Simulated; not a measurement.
**The substitutional impurity Ga_Si in SiO2 (P3_121) at charge 0**

Wanted: the geometry of Ga_Si at charge 0 in SiO2 (P3_121), and the states that it brings. We take a cell of 72 host atoms with 1 Si taken out and 1 Ga put in.

Calculated with an electronic-structure code; plane-wave PAW DFT, r2SCAN; relaxation and single points of a defect supercell.

### Step 1. The starting structure

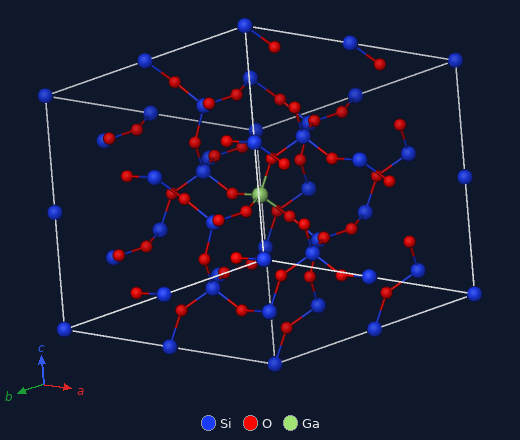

Start, viewed from a free direction; silicon blue, oxygen red, gallium green. Bonds to atoms that aren't drawn are left out. Some periodic images of atoms are drawn too.

The cell holds 72 atoms: 23 Si, 48 O and 1 Ga. Its edges and angles: a = 9.842 Å, b = 9.842 Å, c = 10.833 Å, α = 90.0°, β = 90.0°, γ = 120.0°. It derives from SiO2 (space group P3_121). Nearest the centre at fractional (0.266, 0.266, 0.500): Ga10 at 0.00 Å, O9 at 1.61 Å, O14 at 1.61 Å, O16 at 1.62 Å, O4 at 1.62 Å, Si30 at 3.06 Å, Si38 at 3.06 Å, Si12 at 3.06 Å.

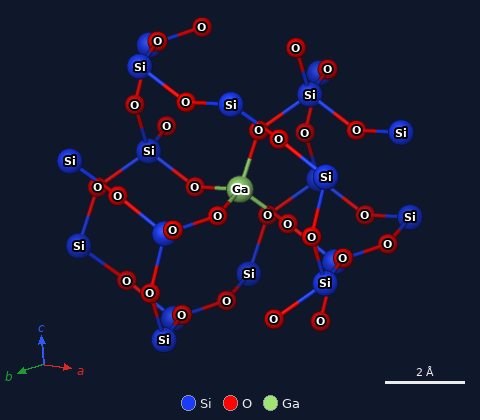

The atoms within 5 Å of the centre.

As a file:

```xyz
72
Lattice="9.8422 0.0000 0.0000 -4.9211 8.5236 0.0000 0.0000 0.0000 10.8331" Properties=species:S:1:pos:R:3 pbc="T T T"
Si    1.3066    2.2631    0.0000
Si   -1.1539    1.9987    3.6110
Si    2.3079    0.0000    1.8055
O     0.3072    1.7610    4.2497
O     0.7818    3.6474    0.6387
O    -1.0891    3.1152    2.4442
O     1.3715    1.1466    1.1668
O     3.2424    0.6144    2.9723
O     2.7678    2.5008    4.7778
Ga    1.3066    2.2631    5.4165
Si   -1.1539    1.9987    9.0276
Si    2.3079    0.0000    7.2220
O     0.3072    1.7610    9.6663
O     0.7818    3.6474    6.0552
O    -1.0891    3.1152    7.8608
O     1.3715    1.1466    6.5833
O     3.2424    0.6144    8.3889
O     2.7678    2.5008   10.1944
Si   -1.1539    6.5249    0.0000
Si   -3.6145    6.2605    3.6110
Si   -0.1527    4.2618    1.8055
O    -2.1533    6.0228    4.2497
O    -1.6787    7.9092    0.6387
O    -3.5496    7.3770    2.4442
O    -1.0891    5.4084    1.1668
O     0.7818    4.8762    2.9723
O     0.3072    6.7626    4.7778
Si   -1.1539    6.5249    5.4165
Si   -3.6145    6.2605    9.0276
Si   -0.1527    4.2618    7.2220
O    -2.1533    6.0228    9.6663
O    -1.6787    7.9092    6.0552
O    -3.5496    7.3770    7.8608
O    -1.0891    5.4084    6.5833
O     0.7818    4.8762    8.3889
O     0.3072    6.7626   10.1944
Si    6.2277    2.2631    0.0000
Si    3.7672    1.9987    3.6110
Si    7.2290    0.0000    1.8055
O     5.2283    1.7610    4.2497
O     5.7029    3.6474    0.6387
O     3.8320    3.1152    2.4442
O     6.2926    1.1466    1.1668
O     8.1635    0.6144    2.9723
O     7.6889    2.5008    4.7778
Si    6.2277    2.2631    5.4165
Si    3.7672    1.9987    9.0276
Si    7.2290    0.0000    7.2220
O     5.2283    1.7610    9.6663
O     5.7029    3.6474    6.0552
O     3.8320    3.1152    7.8608
O     6.2926    1.1466    6.5833
O     8.1635    0.6144    8.3889
O     7.6889    2.5008   10.1944
Si    3.7672    6.5249    0.0000
Si    1.3066    6.2605    3.6110
Si    4.7684    4.2618    1.8055
O     2.7678    6.0228    4.2497
O     3.2424    7.9092    0.6387
O     1.3715    7.3770    2.4442
O     3.8320    5.4084    1.1668
O     5.7029    4.8762    2.9723
O     5.2283    6.7626    4.7778
Si    3.7672    6.5249    5.4165
Si    1.3066    6.2605    9.0276
Si    4.7684    4.2618    7.2220
O     2.7678    6.0228    9.6663
O     3.2424    7.9092    6.0552
O     1.3715    7.3770    7.8608
O     3.8320    5.4084    6.5833
O     5.7029    4.8762    8.3889
O     5.2283    6.7626   10.1944
```

Known beforehand: the electronic dielectric constant, (2.49, 2.49, 2.52), and the static one, (4.64, 4.64, 4.86), computed on the host (DFPT, PBEsol, on the r2SCAN cell), and a cell off the functional's own equilibrium shifts the ionic part.

The cell's shortest repeat is 9.8 Å.

Spin is on, and the cell's moment is fixed at 1 μB.

### Step 2. Geometry, r2SCAN

Random displacements of about 0.05 Å break the site symmetry at the start, so that the relaxation can reach a distorted minimum if there is one. Forces are taken at one point at (¼, ¼, ¼). The electron count is odd, so at least one spin is unpaired; this run locks the moment at 1 μB.

Input file q0_M1.relax/input.yaml:

```yaml
crystal:
  lattice:
    - [4.92110207, 0.0, 0.0]
    - [-2.46055103, 4.2617994, 0.0]
    - [0.0, 0.0, 5.41653476]
  atoms:
    - { symbol: Si, position: [0.53102872, 0.53102872, 0.0] }
    - { symbol: Si, position: [0.0, 0.46897128, 0.66666667] }
    - { symbol: Si, position: [0.46897128, 0.0, 0.33333333] }
    - { symbol: O, position: [0.26903805, 0.413213, 0.78458424] }
    - { symbol: O, position: [0.586787, 0.85582505, 0.11791757] }
    - { symbol: O, position: [0.14417495, 0.73096195, 0.4512509] }
    - { symbol: O, position: [0.413213, 0.26903805, 0.21541576] }
    - { symbol: O, position: [0.73096195, 0.14417495, 0.5487491] }
    - { symbol: O, position: [0.85582505, 0.586787, 0.88208243] }
  supercell: [2, 2, 2]
  defects: [{ substitution: { at: 9, symbol: Ga } }]
basis:
  ecutwfc: 500
  xc_grid: 2
hamiltonian:
  xc: r2scan
  pseudopotentials: { kind: paw, paw: { folder: soft_1 } }
kpoints:
  mp_grid: { grid: [1, 1, 1], shift: [0.25, 0.25, 0.25] }
magnetization:
  spin_polarized: true
  initial_magnetization: 1
  spin_locking: { lock_magnetization: hard }
scf:
  occupations: { method: fixed }
  max_iter: 80
output:
  forces: true
  charged_corrections: { epsilon: [2.49, 2.49, 2.52], static_epsilon: [4.64, 4.64, 4.86] }
relax:
  f_tol: 0.02
  max_steps: 80
  random_displacement: { amplitude: 0.05, seed: 5025 }
checkpoint:
  write: "../q0_M1.relax.run"
  compress: false
  write_wavefunctions: true
  write_every: 100000
```

Command:

```
dft run input.yaml --threads 8 --pin off --max-ram 22609MiB --backend cpu --events-out ev --progress --plain --runs-dir out
```

Numbers of over 12 decimals in the logs are rounded to 6 here.

The log of the run:

```text
[... repeated set-up lines and file paths are left out, and long positions are rounded to six places ...]
Warning: This run holds its total moment fixed (magnetization.spin_locking.lock_magnetization: hard) and mixes its density by anderson or broyden (scf.mixing.algorithm, typed or taken by auto). [...]
Engine: dft, aarch64-unknown-linux-gnu
Pseudopotentials: kind: paw
Pseudopotential: Si, paw, valence charge 4, recommended cutoff 500 eV (meta_gga), soft_1/Si.paw
Pseudopotential: O, paw, valence charge 6, recommended cutoff 500 eV (meta_gga), soft_1/O.paw
Pseudopotential: Ga, paw, valence charge 13, recommended cutoff 500 eV (meta_gga), soft_1/Ga.paw
Functional definition: r2SCAN
  parameter k0 = 0.174
  parameter k1 = 0.065
  parameter a1 = 4.9479
  exchange = r2scan_x(k0 = k0, k1 = k1, a1 = a1)
  correlation = r2scan_c
Crystal: 72 atoms, lattice volume = 908.797 Å³
Basis set: ecut = 500 eV, 23025 PW (Γ), exchange–correlation on 144×144×160 points (8 copies of the dense FFT grid, shifted against one another)
Bands: 269, of which v1, the nominal top of the filled ones, is band 197 counted from 1 (196 counted from 0)
Symmetry: 1 space group operations
k-points: 1
Non-local potential: Si, projectors of the file, l = 0: 2, l = 1: 2, l = 2: 1
Non-local potential: O, projectors of the file, l = 0: 2, l = 1: 2, l = 2: 1
Non-local potential: Ga, projectors of the file, l = 0: 2, l = 1: 2, l = 2: 3, l = 3: 1
PAW form: soft (Blöchl's): semilocal exchange-correlation on the pseudo side does not see the compensation charge
PAW frozen core: Si, regenerated for the run's functional (the file was generated under x = pbe(κ = 0.804, μ = 0.219515), c = pbe(β = 0.066725))
PAW frozen core: O, regenerated for the run's functional (the file was generated under x = pbe(κ = 0.804, μ = 0.219515), c = pbe(β = 0.066725))
PAW frozen core: Ga, regenerated for the run's functional (the file was generated under x = pbe(κ = 0.804, μ = 0.219515), c = pbe(β = 0.066725))
PAW one-centre angular grid: Si, 302 points (default); XC on 160 Gauss nodes
PAW one-centre angular grid: O, 302 points (default); XC on 160 Gauss nodes
PAW one-centre angular grid: Ga, 590 points (default); XC on 160 Gauss nodes
Initial density: superposition of atomic densities (chi_scale 0.1, normalization cell, long waves kept (reshape's long-wave potential 0.36 eV rms))
Starting moments: Σ|m| = 1 μB on 72 of 72 sites
Initial wavefunctions: pseudopotential atomic-orbital guess
Functional: x = r2scan, c = r2scan; τ floored in thin density (d = 2e-4 eV/Å³)
SCF iter   1: F=—  HF=-45894.911372 eV  |F-HF|=—  |Δ(HF+E_count)|=         —  Δρ=6.63e-2 (↑6.63e-2 ↓6.60e-2)  dr2=1.51e2  dr2_τ=4.03e0  dr2_m=1.60e-1  M=1.000 μB ∫|m|=1.025 μB  β_m=1.20  ethr=3.10e-3  ⟨swp⟩=5.0  Hψ=1746  notcnv=0  defer=138
preconditioner: auto → Resta (q_TF=auto, 2.373 Å⁻¹)  ε∞=2.6  [insulator: Δε(μ)=0.045 eV  Ē_g=19.454 eV  n_scr=212 (ndim 8)  ℏωp=24.4 eV  f_vac=0.005  ε∞_Penn≈2.6]
spin=Collinear: Resta preconditioning applied to the charge; magnetization (m = ρ↑ − ρ↓) channel mixes plain (no charge-response kernel on spin).
SCF iter   2: F=—  HF=-45864.626617 eV  |F-HF|=—  |Δ(HF+E_count)|=    3.03e1  Δρ=3.47e-2 (↑3.29e-2 ↓3.47e-2)  dr2=4.06e1  dr2_τ=4.50e-1  dr2_m=3.60e-1  M=1.000 μB ∫|m|=1.223 μB  β_m=1.20  ethr=3.10e-3  ⟨swp⟩=3.0  Hψ=962  notcnv=0  defer=139  κ⁻¹=1.0e0(r=1)
SCF iter   3: F=—  HF=-45860.897013 eV  |F-HF|=—  |Δ(HF+E_count)|=    3.73e0  Δρ=2.35e-2 (↑1.76e-2 ↓2.35e-2)  dr2=7.70e0  dr2_τ=1.80e-1  dr2_m=8.07e-1  M=1.000 μB ∫|m|=1.345 μB  β_m=1.20  ethr=3.10e-3  ⟨swp⟩=3.0  Hψ=813  notcnv=0  defer=140  κ⁻¹=1.9e-1(r=2)
SCF iter   4: F=—  HF=-45861.421045 eV  |F-HF|=—  |Δ(HF+E_count)|=   5.24e-1  Δρ=1.41e-2 (↑1.33e-2 ↓1.41e-2)  dr2=3.18e0  dr2_τ=7.29e-2  dr2_m=9.08e-2  M=1.000 μB ∫|m|=1.214 μB  β_m=1.20  ethr=1.96e-3  ⟨swp⟩=2.0  Hψ=879  notcnv=0  defer=140  κ⁻¹=4.1e-2(r=3)
SCF iter   5: F=—  HF=-45861.771340 eV  |F-HF|=—  |Δ(HF+E_count)|=   3.50e-1  Δρ=1.41e-2 (↑8.48e-3 ↓1.41e-2)  dr2=3.18e0  dr2_τ=4.99e-2  dr2_m=2.15e-1  M=1.000 μB ∫|m|=1.214 μB  β_m=1.20  ethr=8.09e-4  ⟨swp⟩=2.0  Hψ=719  notcnv=0  defer=141  κ⁻¹=6.3e-3(r=4)
SCF iter   6: F=—  HF=-45861.691221 eV  |F-HF|=—  |Δ(HF+E_count)|=   8.01e-2  Δρ=1.36e-2 (↑7.77e-3 ↓1.36e-2)  dr2=2.04e0  dr2_τ=5.89e-2  dr2_m=3.56e-1  M=1.000 μB ∫|m|=1.198 μB  β_m=1.20  ethr=8.09e-4  ⟨swp⟩=1.5  Hψ=555  notcnv=0  defer=141  κ⁻¹=5.9e-3(r=5)
SCF iter   7: F=—  HF=-45861.969617 eV  |F-HF|=—  |Δ(HF+E_count)|=   2.78e-1  Δρ=1.11e-2 (↑3.24e-3 ↓1.11e-2)  dr2=1.53e0  dr2_τ=3.25e-2  dr2_m=2.29e-1  M=1.000 μB ∫|m|=1.204 μB  β_m=1.20  ethr=5.20e-4  ⟨swp⟩=2.0  Hψ=406  notcnv=0  defer=141  κ⁻¹=3.2e-3(r=6)
SCF iter   8: F=—  HF=-45861.942537 eV  |F-HF|=—  |Δ(HF+E_count)|=   2.71e-2  Δρ=8.15e-3 (↑1.53e-3 ↓8.15e-3)  dr2=8.40e-1  dr2_τ=1.36e-2  dr2_m=1.34e-1  M=1.000 μB ∫|m|=1.176 μB  β_m=1.20  ethr=3.90e-4  ⟨swp⟩=2.0  Hψ=482  notcnv=0  defer=141  κ⁻¹=5.1e-4(r=7)
SCF iter   9: F=—  HF=-45861.948406 eV  |F-HF|=—  |Δ(HF+E_count)|=   5.87e-3  Δρ=1.03e-2 (↑8.82e-4 ↓1.03e-2)  dr2=1.31e0  dr2_τ=2.22e-2  dr2_m=2.20e-1  M=1.000 μB ∫|m|=1.184 μB  β_m=1.20  ethr=2.14e-4  ⟨swp⟩=2.0  Hψ=631  notcnv=0  defer=141  κ⁻¹=3.9e-4(r=8)
SCF iter  10: F=—  HF=-45861.934045 eV  |F-HF|=—  |Δ(HF+E_count)|=   1.44e-2  Δρ=1.36e-3 (↑7.90e-4 ↓1.36e-3)  dr2=1.92e-2  dr2_τ=3.17e-4  dr2_m=2.44e-3  M=1.000 μB ∫|m|=1.137 μB  β_m=1.20  ethr=2.14e-4  ⟨swp⟩=1.5  Hψ=403  notcnv=0  defer=138  κ⁻¹=3.6e-4(r=8)
SCF iter  11: F=—  HF=-45861.938315 eV  |F-HF|=—  |Δ(HF+E_count)|=   4.27e-3  Δρ=1.60e-3 (↑6.40e-4 ↓1.60e-3)  dr2=3.35e-2  dr2_τ=5.00e-4  dr2_m=4.17e-3  M=1.000 μB ∫|m|=1.138 μB  β_m=1.20  ethr=4.89e-6  ⟨swp⟩=2.0  Hψ=730  notcnv=0  defer=141  κ⁻¹=1.7e-4(r=8)
SCF iter  12: F=—  HF=-45861.942026 eV  |F-HF|=—  |Δ(HF+E_count)|=   3.71e-3  Δρ=3.00e-3 (↑3.70e-4 ↓3.00e-3)  dr2=1.08e-1  dr2_τ=1.79e-3  dr2_m=1.79e-2  M=1.000 μB ∫|m|=1.138 μB  β_m=1.20  ethr=4.89e-6  ⟨swp⟩=2.0  Hψ=782  notcnv=0  defer=141  κ⁻¹=1.4e-4(r=8)
SCF iter  13: F=—  HF=-45861.942287 eV  |F-HF|=—  |Δ(HF+E_count)|=   2.61e-4  Δρ=1.89e-3 (↑3.35e-4 ↓1.89e-3)  dr2=4.40e-2  dr2_τ=6.88e-4  dr2_m=6.89e-3  M=1.000 μB ∫|m|=1.136 μB  β_m=1.20  ethr=4.89e-6  ⟨swp⟩=2.0  Hψ=704  notcnv=0  defer=139  κ⁻¹=5.3e-5(r=8)
SCF iter  14: F=—  HF=-45861.942920 eV  |F-HF|=—  |Δ(HF+E_count)|=   6.33e-4  Δρ=2.51e-3 (↑3.27e-4 ↓2.51e-3)  dr2=7.89e-2  dr2_τ=1.28e-3  dr2_m=1.26e-2  M=1.000 μB ∫|m|=1.137 μB  β_m=1.20  ethr=4.89e-6  ⟨swp⟩=1.5  Hψ=403  notcnv=0  defer=136  κ⁻¹=2.3e-5(r=8)
[...]
SCF iter   5: F=—  HF=-45867.414261 eV  |F-HF|=—  |Δ(HF+E_count)|=   2.86e-5  Δρ=1.28e-4 (↑5.88e-5 ↓1.28e-4)  dr2=2.28e-4  dr2_τ=3.77e-6  dr2_m=2.66e-5  M=1.000 μB ∫|m|=1.161 μB  β_m=1.20  ethr=1.39e-7  ⟨swp⟩=2.0  Hψ=656  notcnv=0  defer=132  κ⁻¹=2.6e-3(r=4)
SCF iter   6: F=—  HF=-45867.414245 eV  |F-HF|=—  |Δ(HF+E_count)|=   1.56e-5  Δρ=1.40e-4 (↑2.90e-5 ↓1.40e-4)  dr2=2.49e-4  dr2_τ=4.42e-6  dr2_m=3.81e-5  M=1.000 μB ∫|m|=1.161 μB  β_m=1.20  ethr=5.81e-8  ⟨swp⟩=1.5  Hψ=408  notcnv=0  defer=132  κ⁻¹=1.2e-3(r=5)
SCF iter   7: F=—  HF=-45867.414244 eV  |F-HF|=—  |Δ(HF+E_count)|=   1.68e-6  Δρ=1.05e-4 (↑1.39e-5 ↓1.05e-4)  dr2=1.43e-4  dr2_τ=2.71e-6  dr2_m=2.26e-5  M=1.000 μB ∫|m|=1.161 μB  β_m=1.20  ethr=5.81e-8  ⟨swp⟩=1.5  Hψ=460  notcnv=0  defer=132  κ⁻¹=3.6e-4(r=6)
SCF iter   8: F=—  HF=-45867.414243 eV  |F-HF|=—  |Δ(HF+E_count)|=   1.15e-6  Δρ=1.23e-5 (↑1.13e-5 ↓1.23e-5)  dr2=2.53e-6  dr2_τ=4.79e-8  dr2_m=3.09e-8  M=1.000 μB ∫|m|=1.161 μB  β_m=1.20  ethr=3.64e-8  ⟨swp⟩=1.5  Hψ=408  notcnv=0  defer=132  κ⁻¹=2.2e-5(r=7)
SCF iter   9: F=—  HF=-45867.414988 eV  |F-HF|=—  |Δ(HF+E_count)|=   7.46e-4  Δρ=1.34e-5 (↑5.46e-6 ↓1.34e-5)  dr2=3.14e-6  dr2_τ=5.14e-8  dr2_m=2.61e-7  M=1.000 μB ∫|m|=1.161 μB  β_m=1.20  ethr=6.43e-10  ⟨swp⟩=2.0  Hψ=711  notcnv=0  defer=132  κ⁻¹=1.4e-5(r=8)
SCF iter  10: F=—  HF=-45867.414988 eV  |F-HF|=—  |Δ(HF+E_count)|=   2.92e-8  Δρ=5.08e-6 (↑2.88e-6 ↓5.08e-6)  dr2=3.88e-7  dr2_τ=7.16e-9  dr2_m=4.34e-8  M=1.000 μB ∫|m|=1.161 μB  β_m=1.20  ethr=6.43e-10  ⟨swp⟩=1.5  Hψ=407  notcnv=0  defer=132  κ⁻¹=2.9e-5(r=8)
SCF iter  11: F=—  HF=-45867.414989 eV  |F-HF|=—  |Δ(HF+E_count)|=   9.56e-8  Δρ=4.55e-6 (↑9.90e-7 ↓4.55e-6)  dr2=2.74e-7  dr2_τ=5.50e-9  dr2_m=3.94e-8  M=1.000 μB ∫|m|=1.161 μB  β_m=1.20  ethr=9.88e-11  ⟨swp⟩=2.0  Hψ=711  notcnv=0  defer=132  κ⁻¹=1.5e-5(r=8)
SCF iter  12: F=—  HF=-45867.414989 eV  |F-HF|=—  |Δ(HF+E_count)|=   6.09e-9  Δρ=2.68e-6 (↑8.78e-7 ↓2.68e-6)  dr2=1.13e-7  dr2_τ=1.83e-9  dr2_m=1.22e-8  M=1.000 μB ∫|m|=1.161 μB  β_m=1.20  ethr=6.98e-11  ⟨swp⟩=1.5  Hψ=407  notcnv=0  defer=132  κ⁻¹=5.5e-6(r=8)
SCF iter  13: F=-45867.414989 eV  HF=-45867.414989 eV  |F-HF|=5.28e-9  |Δ(HF+E_count)|=   6.44e-9  Δρ=8.02e-7 (↑6.28e-7 ↓8.02e-7)  dr2=1.19e-8  dr2_τ=2.61e-10  dr2_m=5.08e-10  M=1.000 μB ∫|m|=1.161 μB  ethr=2.54e-11  ⟨swp⟩=3.0  Hψ=1220  notcnv=0
SCF 8 converged in 13 iterations: F = -45867.414989 eV  dr2 = 1.19e-8
relax step   8: F+E_penalty+E_count = -45867.41498854 eV  Δ(F+E_penalty+E_count) = -1.832e-4 eV  max|allowed force component| = 1.661e-2 eV/Å  Δτ_max = 0.0064 Å  (13 SCF iters, accepted)
NSCF: frozen V_eff on 1 k-points
the band table was solved once a step of the walk had ended and its energy, with any forces and stress, was formed, with the checks that follow a solve (2884 applications of the Hamiltonian). They found nothing against the state; [...]
iter 1 solved again at ethr=3.03e-12 eV; its pass at ethr=3.10e-3 eV (dr2=1.19e-8 eV) is discarded
SCF iter   1: F=—  HF=-45867.414989 eV  |F-HF|=—  |Δ(HF+E_count)|=         —  Δρ=8.03e-7 (↑6.28e-7 ↓8.03e-7)  dr2=1.19e-8  dr2_τ=2.61e-10  dr2_m=5.07e-10  M=1.000 μB ∫|m|=1.161 μB  β_m=1.20  ethr=3.03e-12  ⟨swp⟩=2.0  Hψ=1889  notcnv=0
SCF iter   2: F=-45867.414989 eV  HF=-45867.414989 eV  |F-HF|=5.09e-9  |Δ(HF+E_count)|=   3.16e-9  Δρ=5.02e-7 (↑4.68e-7 ↓5.02e-7)  dr2=5.27e-9  dr2_τ=1.30e-10  dr2_m=2.36e-10  M=1.000 μB ∫|m|=1.161 μB  ethr=3.03e-12  ⟨swp⟩=3.0  Hψ=939  notcnv=0
SCF 9 converged in 2 iterations: F = -45867.414989 eV  dr2 = 5.27e-9
NSCF: frozen V_eff on 1 k-points
the band table was solved once a step of the walk had ended and its energy, with any forces and stress, was formed, with the checks that follow a solve (1884 applications of the Hamiltonian). They found nothing against the state; [...]
SCF converged after 2 iterations
Stability not checked: this state was not tested for a lower state beside it, because the mixer in use, unlike msr1, does not test its closes by its own steps (another_mixer; see scf.mixing.algorithm and scf.lower_state_search)
Magnetization: 1.0000 μB (197.0000 up, 196.0000 down)
Absolute magnetization: 1.1604 μB (∫|ρ↑−ρ↓|, with the PAW one-centre terms)
Spin contamination: 0.0030 ħ² per cell (⟨S²⟩ above its minimum at these occupations)
Per-site moments (μB) at R_I (Å): [(-9.361423135213346e-5, 0.666036), (-0.00154717, 0.663415), (-5.530799549384761e-5, 0.664986), [... 69 left out ...]
Free energy (F): -45867.414989 eV
Harris-Foulkes:  -45867.414989 eV  (|F-HF|=5.09e-9)
Internal energy: -45867.414989 eV  (E = F + TS)
E sigma→0 (E₀):  -45867.414989 eV
Fermi energy:    2.193671 (↑ 2.014680, ↓ 2.193671) eV
--- Per-component energies (eV) ---
  E_band       = -2003.817711
  E_kinetic    = 9457.594938
  E_local      = -25331.489159  (includes V_loc(G=0)·N_el)
  E_nonlocal   = 2887.294973
  E_hartree    = 9760.195537
  E_xc         = -4721.453164
  E_vxc        = -6222.538802  (∫ρ·V_xc dr)
  E_paw        = -21900.000141  (= ΣΔE_a)
  E_vpaw       = -2704.602194  (= ΣTr[D̂ρ^β])
  E_aug_tail   = 0.013622  (compensation charges beyond the density's cutoff)
  E_vtau       = 389.518010  (kinetic-family band-sum trace: ∫τ·v_τ [+ j·A + Jᵃ·Aᵃ] dr)
  E_ewald      = -16015.627395
  E_core_change = -3.944201  (= ΣΔE_core)
  E_smearing   = -0.000000  (= −TS)
  E_closure    = -0.000000  (closes the sum)
  Σ components = -45867.414989   (vs F -45867.414989, Δ=0.00e0)
--- Forces (eV/Å), atoms counted from 1 ---
  atom   1  Si     0.00393926     0.00220919     0.00214278
  atom   2  Si    -0.01657158    -0.00079990    -0.00194997
  [... 1 atom left out ...]
  atom   4  O      0.00625406    -0.00352648     0.00084863
  [... 4 atoms left out ...]
  atom   9  O     -0.00223867    -0.00317952    -0.00002904
  atom  10  Ga     0.00611869     0.01376500     0.00038172
  [... 1 atom left out ...]
  atom  12  Si     0.00788341    -0.01109790    -0.00072284
  [... 1 atom left out ...]
  atom  14  O     -0.00094919    -0.00359571     0.00447170
  [... 1 atom left out ...]
  atom  16  O     -0.00516715     0.00148212    -0.00082905
  [... 13 atoms left out ...]
  atom  30  Si     0.00661968    -0.00007666    -0.00860137
  [... 1 atom left out ...]
  atom  32  O     -0.00291568     0.00486975     0.00413151
  [... 5 atoms left out ...]
  atom  38  Si    -0.00652309     0.00162930     0.00213360
  [... 34 atoms left out ...]
  max |Σ_I F_I| component: 6.85e-4 eV/Å
--- Band table (eV) ---
  k-point 0 ↑: bands = ["-18.1458", "-18.0126", "-17.9771", "-17.9221", [... 261 left out ...] "14.9314", "14.9949", "15.0464", "15.0971"]
  k-point 0 ↓: bands = ["-18.1349", "-17.9971", "-17.9652", "-17.9110", [... 261 left out ...] "14.9457", "15.0049", "15.0563", "15.1047"]
--- Relaxed structure (8 steps of the walk, 8 accepted, 0 SCFs on fresh bases) ---
  F+E_penalty+E_count = -45867.41498854 eV   max|allowed force component| = 1.661e-2 eV/Å
  atoms:
    - { symbol: Si, position: [0.269773, 0.269899, -0.000115] }
    - { symbol: Si, position: [-0.001316, 0.229646, 0.329042] }
    [... 1 atom left out ...]
    - { symbol: O, position: [0.133346, 0.194651, 0.375640] }
    [... 4 atoms left out ...]
    - { symbol: O, position: [0.459735, 0.302603, 0.444574] }
    - { symbol: Ga, position: [0.276057, 0.276339, 0.500048] }
    [... 1 atom left out ...]
    - { symbol: Si, position: [0.229911, -0.000793, 0.670984] }
    [... 1 atom left out ...]
    - { symbol: O, position: [0.301836, 0.460230, 0.554688] }
    [... 1 atom left out ...]
    - { symbol: O, position: [0.195395, 0.134550, 0.625189] }
    [... 13 atoms left out ...]
    - { symbol: Si, position: [0.232200, 0.510979, 0.668152] }
    [... 1 atom left out ...]
    - { symbol: O, position: [0.291302, 0.937009, 0.557063] }
    [... 5 atoms left out ...]
    - { symbol: Si, position: [0.510457, 0.232603, 0.331384] }
    [... 34 atoms left out ...]
```

Run time: 6 min. Hardware: 8 threads of Arm Neoverse V2, shared host; peak memory 3.8 GiB; 39 min of CPU time.

[end of part 1 of 2]

[Logs are printed without paths, hosts, clocks, repeated set-up lines and the standing remarks that a program may print on its own settings, such as how far it seeks lower states.]

[Hosts, paths, dates, database ids (printed as entryN), source tags and the programs' standing remarks are cut or masked in the printed files.]

[A defect's name tells the site on which it was built; relaxed atoms can leave that site.]

[For some hosts the program warned that the k-mesh of the response run may be too coarse for force constants and the static dielectric constant; such warnings are not shown here.]
